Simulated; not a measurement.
In doubt: one-shot GW on d or f shells is unsure (in some of the runs), so the values of those runs are not to be relied on.

System: LuAlO3 (Pnma).

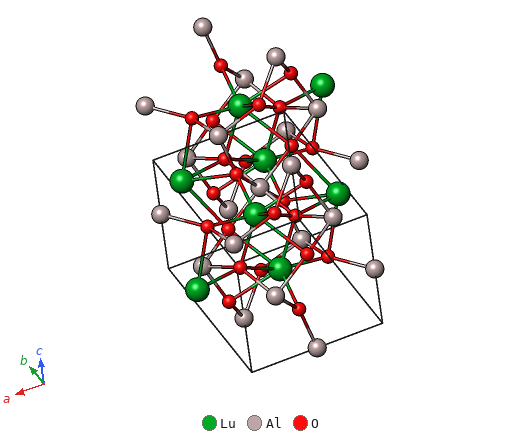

The structure (lutetium green, aluminium light grey, oxygen red). 1×1×2 cells are drawn. Some periodic images of atoms are drawn too.

The structure is orthorhombic, space group Pnma (No. 62). Conventional cell: a = 5.362 Å, b = 7.360 Å, c = 5.120 Å, α = 90.00°, β = 90.00°, γ = 90.00°. Lu has 8 O at 2.19 to 2.59 Å nearest. Nearest to Al lie 6 O at 1.92 to 1.94 Å. O has 2 Al at 1.92 Å and 2 Lu at 2.19 to 2.25 Å nearest. Nearest to O lie 2 Al at 1.92 to 1.94 Å and 3 Lu at 2.23 to 2.59 Å. Farther neighbours and most contacts between anions are not listed.

```
Lu Al O
1.0
     5.36179    0.00000    0.00000
     0.00000    7.36044    0.00000
     0.00000    0.00000    5.12000
Lu Al O
4 4 12
Direct
  0.93642 0.75000 0.01712
  0.43642 0.75000 0.48288
  0.56358 0.25000 0.51712
  0.06358 0.25000 0.98288
  0.50000 0.00000 0.00000
  0.50000 0.50000 0.00000
  0.00000 0.00000 0.50000
  0.00000 0.50000 0.50000
  0.46717 0.25000 0.10210
  0.20036 0.55292 0.19878
  0.20036 0.94708 0.19878
  0.70036 0.94708 0.30123
  0.70036 0.55292 0.30123
  0.96717 0.25000 0.39790
  0.03283 0.75000 0.60210
  0.29964 0.05292 0.69878
  0.29964 0.44708 0.69878
  0.79964 0.05292 0.80122
  0.79964 0.44708 0.80122
  0.53283 0.75000 0.89790
```

The cell and positions are those that the Materials Project relaxed with its own functionals (PBE, PBE+U or r2SCAN), kept fixed. Spin-orbit coupling is left out unless a run names it. PAW set soft_2, made with PBE.

Gaps computed with an electronic-structure code without a self-energy: LDA 5.62 eV, LDA+SOC 5.58 eV and HSE06 7.53 eV.

Question: What gap should G0W0 on LDA give (4×2×4 mesh, 928 empty bands, screening to 160 eV, default PAW files)?

About 7.79 eV: on its mesh the run moves the gap from 5.62 eV by +2.17 eV. Among the scalar-relativistic levels given, HSE06 is nearest (−0.26 eV). Spin-orbit coupling is not in that value; its −0.03 eV at the LDA level would bring it to about 7.76 eV. Bands and cutoff are finite, so the gap is not at the basis limit. The miss can reach some tenths of an eV and take either sign; the mesh is an error of its own. The 4×2×4 mesh is coarse for this cell (its supercell is 15 Å along the shortest edge). The RPA ε∞ on it, from the LDA start, is 3.91, 4.01 and 4.08; such meshes misread the long-range screening, most where the gap is narrow. The many-body steps are scalar-relativistic: spin-orbit coupling is not in them.

Measured cost of this study's runs, whether or not they are used above (LuAlO3, 20 atoms, cutoff 420 eV), all on 1 × NVIDIA GB200 (shared by up to 2 runs) with 24 threads of Arm Neoverse V2, shared host:

| run | level | k-mesh | empty bands | screening cutoff | frequencies | wall time |
| --- | --- | --- | --- | --- | --- | --- |
| SCF and bands | LDA | 4×4×4 | – | – | – | 2.6 s |
| G0W0 | LDA | 4×2×4 | 928 | 160 eV | contour deformation | 47 s |
| SCF and bands | HSE06 | 4×2×4 | – | – | – | 16 s |
| SCF and bands | LDA, spin-orbit | 4×4×4 | – | – | – | 4 s |

[Paths, hosts, dates, memory and timing lines, banners, echoed tables and standing remarks are left out of the program output.]

[Logs are printed without paths, hosts, clocks, repeated set-up lines and the standing remarks that a program may print on its own settings, such as how far it seeks lower states.]

[Runs of the session that timed out or met a known fault of the program may be left out.]

[Cells called generated may have been cut or substituted from an entry of the Crystallography Open Database or the Materials Project.]

[Hosts, paths, dates, database ids (printed as entryN), source tags and the programs' standing remarks are cut or masked in the printed files.]
